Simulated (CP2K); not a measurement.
**CH3Br (bromomethane) at HF/3-21G**

Wanted: the energy of CH3Br (bromomethane). 

The calculation is run with CP2K 2026.2.

8 further runs of the same task are left out: 6 that didn't finish, 2 set aside as unsound or not needed.

**What was measured.**

From NIST CCCBDB, for the gas: dipole moment 1.81 D.

How close the calculation comes is told below.

## 1. The system as given

The species is CH3Br (5 atoms), meant as a singlet with charge 0. As SMILES, `CBr`. The shape is that of a PBE0-D4/def2-TZVP optimisation.

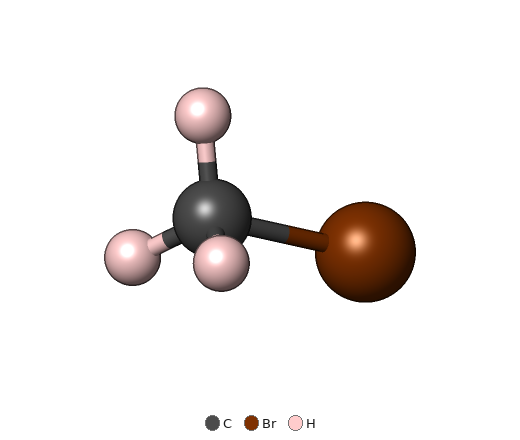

The structure, seen from a chosen angle (carbon dark grey, bromine brown, hydrogen pink).

## 2. The energy at HF/3-21G

run.inp

```
&force_eval
  method Quickstep
  &dft
    basis_set_file_name ./3_21g.basis
    potential_file_name POTENTIAL
    &qs
      method GAPW
      eps_default 1.0E-10
    &end qs
    # real-space grids
    &mgrid
      cutoff 280
      rel_cutoff 50
      ngrids 4
    &end mgrid
    &poisson
      periodic NONE
      poisson_solver MULTIPOLE
    &end poisson
    # SCF settings
    &scf
      scf_guess ATOMIC
      eps_scf 1.0E-07
      max_scf 100
      added_mos 3
      &diagonalization
        algorithm STANDARD
      &end diagonalization
      &mixing
        method DIRECT_P_MIXING
        alpha 0.4
      &end mixing
    &end scf
    # functional
    &xc
      &xc_functional NONE
      &end xc_functional
      # exact exchange
      &hf
        fraction 1
        &screening
          eps_schwarz 1.0E-10
        &end screening
        &memory
          max_memory 1050
        &end memory
      &end hf
    &end xc
    &print
      &moments
        periodic F
        reference COM
        max_moment 1
      &end moments
      &mo ON
        energies T
        occupation_numbers T
        ndigits 6
        &each
          qs_scf 0
        &end each
        add_last NUMERIC
      &end mo
      &lowdin ON
      &end lowdin
      &hirshfeld OFF
      &end hirshfeld
      &mo_molden ON
        ndigits 8
      &end mo_molden
    &end print
  &end dft
  &subsys
    &cell
      abc 8.9 9.1 8.8
      periodic NONE
    &end cell
    &coord
      C     -0.106300     0.123600     0.088400
      Br     1.001100    -1.164400    -0.833200
      H      0.516500     0.973700     0.351300
      H     -0.506300    -0.354100     0.978000
      H     -0.905000     0.421200    -0.584500
    &end coord
    &topology
      &center_coordinates
      &end center_coordinates
    &end topology
    &kind C
      basis_set 3-21G
      potential ALL
      lebedev_grid 194
      radial_grid 100
    &end kind
    &kind Br
      basis_set 3-21G
      potential ALL
      lebedev_grid 194
      radial_grid 100
    &end kind
    &kind H
      basis_set 3-21G
      potential ALL
      lebedev_grid 194
      radial_grid 100
    &end kind
  &end subsys
&end force_eval

&global
  project_name run
  run_type ENERGY
  print_level MEDIUM
&end global
```

Run with:

```console
OMP_NUM_THREADS=1 cp2k.psmp -i run.inp -o run.out
```

Log:

```text
CP2K| version string:                                       CP2K version 2026.2
[...]
 GLOBAL| Method name                                                        CP2K
[...]
 GLOBAL| Run type                                                         ENERGY
[...]
 DFT| Spin restricted Kohn-Sham (RKS) calculation                            RKS
 DFT| Multiplicity                                                             1
[...]
 DFT| Charge                                                                   0
[...]
 QS| Method:                                                                GAPW
[...]
 QS| Density cutoff [a.u.]:                                                140.0
[...]
 QS| Relative density cutoff [a.u.]:                                        25.0
[...]
                             - Atoms:                                          5
[...]
                             - Spherical basis functions:                     37
[...]
 Number of electrons:                                                         44
[...]
     1 P_Mix/Diag. 0.40E+00    1.0     0.44321959     -2599.7227542206 -2.60E+03
[...]
    15 DIIS/Diag.  0.14E-07    0.2     0.00000002     -2599.4491312001  9.09E-13
  *** SCF run converged in    15 steps ***
[...]
  Overlap energy of the core charge distribution:               0.00000303582328
  Self energy of the core charge distribution:               -724.47640834166100
  Core Hamiltonian energy:                                  -2069.03876047579342
  Hartree energy:                                             126.50349050446324
  Exchange-correlation energy:                                  0.00000000000000
  Hartree-Fock Exchange energy:                               -95.89350114355636
[...]
                     Mulliken Population Analysis
 #  Atom  Element  Kind  Atomic population                           Net charge
       1     C        1          6.830937                             -0.830937
       2     Br       2         34.962424                              0.037576
       3     H        3          0.735600                              0.264400
       4     H        3          0.735344                              0.264656
       5     H        3          0.735694                              0.264306
 # Total charge                             44.000000                 -0.000000
[...]
  Dipole moment [Debye]
    X= -0.1168806E+01 Y=  0.1358117E+01 Z=  0.9740678E+00  Total=      2.0394601
 ENERGY| Total FORCE_EVAL ( QS ) energy [hartree]          -2599.449131200121428
[...]
```

It took 4.2 s on 1 thread of Arm Neoverse V1, shared host; peak memory 0.41 GiB.

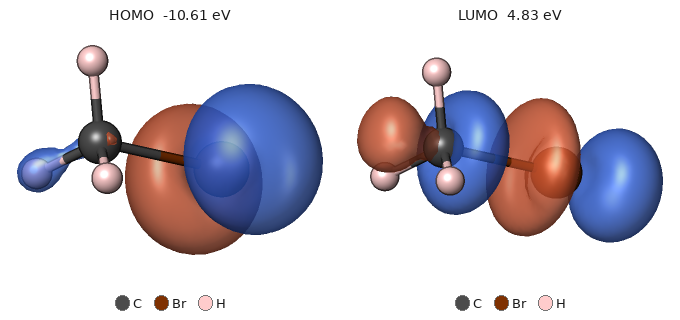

Frontier orbitals of this run, surfaces at ±0.2 Å^-3/2.

## 3. Outcome

Level: HF/3-21G.

| quantity | value |
| --- | --- |
| total energy | -2599.44913 Eh |
| dipole moment | 2.04 D |
| HOMO energy | -10.61 eV |
| LUMO energy | 4.83 eV |
| HOMO–LUMO gap | 15.44 eV |

**Reading.** Experiment gives 1.81 D for the dipole moment (NIST CCCBDB), so the computed value is 0.23 D (13 %) too high.
